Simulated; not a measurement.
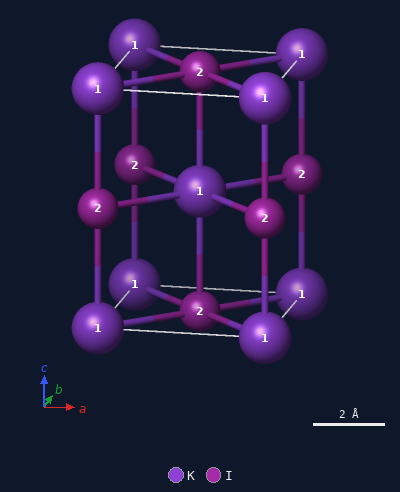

The structure (ball-and-stick view of the cell 2 times as large as that of the calculation, set on its symmetry axes, seen slightly off an axis; atoms are numbered from 1 in the order of the input).

# Run report: KI, single-point calculation

The run: single-point calculation of KI (2 atoms in the cell). Method and program: DFT, PBEsol, all-electron LAPW, Dirac equation with spin-orbit coupling; levels at fixed fractional wave vectors of a strained or displaced cell.

The structure derives from an entry of the Crystallography Open Database. It belongs to a series of runs on one base structure; here: film at in-plane strain -0.02. Figures and captions count atoms from 1; the log counts them from 0 in places.

Input file:
```yaml
crystal:
  lattice:
    - [3.43243450946, 3.43243450946, 0.0]
    - [-3.43243450946, 3.43243450946, 0.0]
    - [0.0, 3.43243450946, 3.51945185651]
  atoms:
    - { symbol: K, position: [0.0, 0.0, 0.0] }
    - { symbol: I, position: [0.5, 0.5, 0.0] }
kpoints:
  mp_grid: { grid: [6, 6, 6] }
scf:
  occupations: { method: fixed }
  convergence: { dr2_threshold: 1.0e-10 }
hamiltonian:
  xc: pbesol
  pseudopotentials: { kind: all_electron, lapw: { basis_error: 0.0005 } }
magnetization:
  noncollinear: true
  spin_orbit: true
output:
  forces: true
  stress: true
  eigenstates:
    kpoints:
      - [0.0, 0.0, 0.0]
      - [-0.5, -0.5, -0.5]
      - [-0.5, 0.5, 0.0]
      - [0.0, 0.0, -0.5]
      - [0.0, -0.5, -0.5]
      - [0.0, 0.5, 0.0]
      - [-0.5, 0.0, 0.0]
      - [-0.5, 0.0, -0.5]
  eigenvalues: true
```

Hardware: 1 thread of Intel Xeon (Sapphire Rapids), 64 GiB of memory available, shared host.

Launched with:
```bash
dft run input.yaml --threads 1 --pin off --max-ram 3072MiB --backend cpu --events-out ev --progress --plain --runs-dir out
```

What the program printed:
```
LAPW: plane waves up to 5.990 Å⁻¹, error target 5.0e-4 eV per atom; Dirac's equation on spinors; K in spheres of 1.677 Å, 9 of its electrons in bands; I in spheres of 1.755 Å, 25 of its electrons in bands (how accurate: hamiltonian.pseudopotentials.lapw.basis_error, Limitations)
Engine: dft, x86_64-unknown-linux-gnu
Pseudopotentials: kind: all_electron
Pseudopotential: K, LAPW, valence charge 9, lapw/all_electron/dirac/gaussian/K, Dirac's equation, gaussian nucleus
Pseudopotential: I, LAPW, valence charge 25, lapw/all_electron/dirac/gaussian/I, Dirac's equation, gaussian nucleus
Functional definition: PBEsol
  exchange = pbesol_x
  correlation = pbesol_c
davidson cushion auto → on  (no smearing: the cushion is to keep the highest requested band from converging to the state above it; pin scf.eigensolver.cushion to override)
non-collinear run that drives no moment, with spin-orbit: no starting moment large enough to seed its density (crystal.atoms[].spin), no starting occupations that ask for one, no magnetisation constraint and no magnetic field, so the semilocal B_xc is pinned to zero
Crystal: 2 atoms, lattice volume = 82.930 Å³
Basis set: ecut = 136.69058184028296 eV, 315 PW (Γ), exchange–correlation at level 2
Bands: 42, of which v1, the nominal top of the filled ones, is band 34 counted from 1 (33 counted from 0)
Symmetry: 16 space group operations + 16 with time reversal
Magnetic group: BNS 139.532 (UNI 1192), of the structure as read, at distance tolerance 4.4e-5 Å
k-points: 30 of 216
Non-local potential: K, projectors of the file, none
Non-local potential: I, projectors of the file, none
Initial density: superposition of atomic densities (chi_scale 0.1, normalization cell, long waves kept (reshape's long-wave potential 0.00 eV rms))
Initial wavefunctions: plane waves of lowest kinetic energy (no species holds an atomic orbital)
Functional: x = pbesol(κ = 0.804, μ = 0.12345679012345678), c = pbesol(β = 0.046)
iter 1 solved again at ethr=5.89e-4 eV; its pass at ethr=1.00e-1 eV (dr2=2.00e-1 eV) is discarded
SCF iter   1: F=—  HF=-209998.949939 eV  |F-HF|=—  |Δ(HF+E_count)|=         —  Δρ=9.17e-3  dr2=2.00e-1  dr2_m=0.00e0 (ungated)  ethr=5.89e-4  |M|=0.00e0 ∫|m|=0.00e0 μB  β_m=0.30  ⟨swp⟩=2.8  Hψ=8080  notcnv=0
preconditioner: auto → none  [insulator: Δε(μ)=3.832 eV  Ē_g=13.679 eV  n_scr=14 (ndim 8)  ℏωp=15.3 eV  f_vac=0.073  ε∞_Penn≈2.2]
SCF iter   2: F=—  HF=-209998.892219 eV  |F-HF|=—  |Δ(HF+E_count)|=   5.77e-2  Δρ=5.18e-3  dr2=6.30e-2  dr2_m=0.00e0 (ungated)  ethr=5.88e-4  |M|=0.00e0 ∫|m|=0.00e0 μB  β_m=0.45  ⟨swp⟩=2.4  Hψ=4127  notcnv=0
iter 3 solved again at ethr=9.68e-6 eV; its pass at ethr=1.85e-4 eV (dr2=3.29e-3 eV) is discarded
SCF iter   3: F=—  HF=-209998.888308 eV  |F-HF|=—  |Δ(HF+E_count)|=   3.91e-3  Δρ=1.26e-3  dr2=3.29e-3  dr2_m=0.00e0 (ungated)  ethr=9.68e-6  |M|=0.00e0 ∫|m|=0.00e0 μB  β_m=0.56  ⟨swp⟩=2.0  Hψ=7121  notcnv=0
SCF iter   4: F=—  HF=-209998.891023 eV  |F-HF|=—  |Δ(HF+E_count)|=         —  Δρ=2.18e-4  dr2=7.66e-5  dr2_m=0.00e0 (ungated)  ethr=9.68e-6  |M|=0.00e0 ∫|m|=0.00e0 μB  β_m=0.62  ⟨swp⟩=3.7  Hψ=4479  notcnv=0  defer=2
the basis was enlarged: its passes take 523.2 KiB over the memory plan, 1 of 1 planned eigensolver slots
SCF iter   5: F=—  HF=-209998.891204 eV  |F-HF|=—  |Δ(HF+E_count)|=   1.82e-4  Δρ=3.25e-5  dr2=1.63e-6  dr2_m=0.00e0 (ungated)  ethr=2.25e-7  |M|=0.00e0 ∫|m|=0.00e0 μB  β_m=0.71  ⟨swp⟩=4.0  Hψ=4717  notcnv=0
SCF iter   6: F=—  HF=-209998.891210 eV  |F-HF|=—  |Δ(HF+E_count)|=   5.32e-6  Δρ=4.87e-6  dr2=3.22e-8  dr2_m=0.00e0 (ungated)  ethr=4.79e-9  |M|=0.00e0 ∫|m|=0.00e0 μB  β_m=0.71  ⟨swp⟩=4.0  Hψ=4767  notcnv=0
SCF iter   7: F=—  HF=-209998.891210 eV  |F-HF|=—  |Δ(HF+E_count)|=   1.24e-7  Δρ=9.67e-7  dr2=1.16e-9  dr2_m=0.00e0 (ungated)  ethr=9.47e-11  |M|=0.00e0 ∫|m|=0.00e0 μB  β_m=0.78  ⟨swp⟩=4.1  Hψ=4922  notcnv=0  defer=2
SCF iter   8: F=-209998.891210 eV  HF=-209998.891210 eV  |F-HF|=2.91e-11  |Δ(HF+E_count)|=   4.63e-9  Δρ=1.10e-7  dr2=1.38e-11  dr2_m=0.00e0 (ungated)  ethr=5.97e-12 (applied; sched 3.40e-12)  |M|=0.00e0 ∫|m|=0.00e0 μB  ⟨swp⟩=4.1  Hψ=4703  notcnv=0  defer=2
SCF 1 converged in 8 iterations: F = -209998.891210 eV  dr2 = 1.38e-11
NSCF: frozen V_eff on 8 k-points
SCF converged after 8 iterations
Magnetization: |M| = 0.0000 μB,  M = (+0.0000, +0.0000, +0.0000) μB
Absolute magnetization: 0.0000 μB (∫|m|)
  site 0: m = (+0.0000, +0.0000, +0.0000) μB, |m| = 0.0000 μB  (R = 1.68 Å)
  site 1: m = (+0.0000, +0.0000, +0.0000) μB, |m| = 0.0000 μB  (R = 1.76 Å)
Free energy (F): -209998.891210 eV
Harris-Foulkes:  -209998.891210 eV  (|F-HF|=2.91e-11)
Internal energy: -209998.891210 eV  (E = F + TS)
E sigma→0 (E₀):  -209998.891210 eV
Fermi energy:    3.943906 eV
--- Per-component energies (eV) ---
  E_band       = -1522.400977
  E_kinetic    = 221686.951647
  E_xc         = -5750.854033
  E_electrostatic = -425934.988823  (all electrons and nuclei)
  E_smearing   = -0.000000  (= −TS)
  E_closure    = 0.000000  (closes the sum)
  E_atoms      = -209993.090604  (free atoms, spherical and without spin; not in F)
  Σ components = -209998.891210   (vs F -209998.891210, Δ=0.00e0)
  Basis errors (estimates in eV, not in F): energy 2.5e-4 per atom: plane waves 2.3e-4 (1.2e-4 summed), levels above the bands 0.0e0, relativity 2.8e-8, radial functions 2.4e-5, core shells 1.2e-7; eigenvalues (radial functions only) 1.4e-6; not estimated: angular momenta, meshes, grids; target (lapw.basis_error) 5.0e-4; muffin-tin radii K 1.677 Å, I 1.755 Å
--- Forces (eV/Å), atoms counted from 1 ---
  atom   1  K     -0.00000000     0.00000000     0.00000000
  atom   2  I      0.00000000     0.00000000     0.00000000
  max |Σ_I F_I| component: 4.77e-26 eV/Å
--- Stress (GPa, compression-positive) ---
        0.779982       0.000000       0.000000
        0.000000       0.779982       0.000000
        0.000000       0.000000       0.020903
  P = ⅓ Tr σ = 0.5270 GPa (5.270 kbar)
--- Band table (eV; the first three rows and the last of 30) ---
  k-point 0: bands = ["-169.0546", "-169.0546", "-123.8065", "-123.8065", "-112.8344", "-112.8344", "-112.8337", "-112.8337", "-40.1145", "-40.1145", "-40.1143", "-40.1143", "-38.4004", "-38.4004", "-38.4002", "-38.4002", "-38.3981", "-38.3981", "-24.6092", "-24.6092", "-8.3517", "-8.3517", "-8.0867", "-8.0867", "-8.0838", "-8.0838", "-7.0141", "-7.0141", "2.8886", "2.8886", "3.9346", "3.9346", "3.9439", "3.9439", "7.5623", "7.5623", "9.9058", "9.9058", "10.0617", "10.0617", "10.0733", "10.0733"]
  k-point 1: bands = ["-169.0546", "-169.0546", "-123.8065", "-123.8065", "-112.8344", "-112.8344", "-112.8337", "-112.8337", "-40.1145", "-40.1145", "-40.1143", "-40.1143", "-38.4004", "-38.4004", "-38.4002", "-38.4002", "-38.3980", "-38.3980", "-24.6082", "-24.6082", "-8.3722", "-8.3722", "-8.1239", "-8.1239", "-8.0925", "-8.0925", "-6.9121", "-6.9121", "2.6349", "2.6349", "3.5328", "3.5328", "3.8185", "3.8185", "8.3942", "8.3942", "9.3351", "9.3351", "10.7161", "10.7161", "10.7567", "10.7567"]
  k-point 2: bands = ["-169.0546", "-169.0546", "-123.8065", "-123.8065", "-112.8344", "-112.8344", "-112.8337", "-112.8337", "-40.1145", "-40.1145", "-40.1143", "-40.1143", "-38.4004", "-38.4004", "-38.4002", "-38.4002", "-38.3980", "-38.3980", "-24.6063", "-24.6063", "-8.3896", "-8.3896", "-8.1454", "-8.1454", "-8.1042", "-8.1042", "-6.8316", "-6.8316", "2.2825", "2.2825", "3.2019", "3.2019", "3.6150", "3.6150", "8.6119", "8.6119", "9.3869", "9.3869", "11.4534", "11.4534", "11.6848", "11.6848"]
  k-point 29: bands = ["-169.0546", "-169.0546", "-123.8065", "-123.8065", "-112.8344", "-112.8344", "-112.8337", "-112.8337", "-40.1145", "-40.1145", "-40.1143", "-40.1143", "-38.4003", "-38.4003", "-38.4002", "-38.4002", "-38.3980", "-38.3980", "-24.6049", "-24.6049", "-8.3972", "-8.3972", "-8.1438", "-8.1438", "-8.1315", "-8.1315", "-6.7821", "-6.7821", "2.2450", "2.2450", "3.0355", "3.0355", "3.2680", "3.2680", "9.0881", "9.0881", "10.0885", "10.0885", "10.9322", "10.9322", "12.0200", "12.0200"]
```

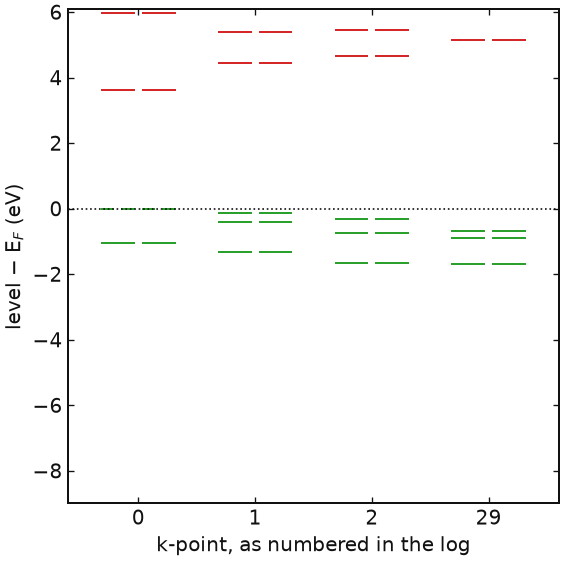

Kohn–Sham levels near the Fermi level (dotted) at the few k-points that the log prints; levels within 0.02 eV of each other stand side by side. Among these points the highest filled and lowest empty levels are 3.62 eV apart, which is the gap on the mesh.

Results in brief:

```tsv
quantity	value
outcome	converged
space group (tolerance 0.01 Å)	I4/mmm (139)
electrons in bands (core shells apart)	34
free energy	−209998.8912 eV
Fermi energy	3.944 eV
gap on the k-point mesh	3.62 eV
net moment of the cell	0.00 μB
integrated absolute moment	0.00 μB
pressure	0.53 GPa
largest force (length of the vector)	under 0.001 eV/Å
wall time	35 s
peak memory	0.43 GiB
```
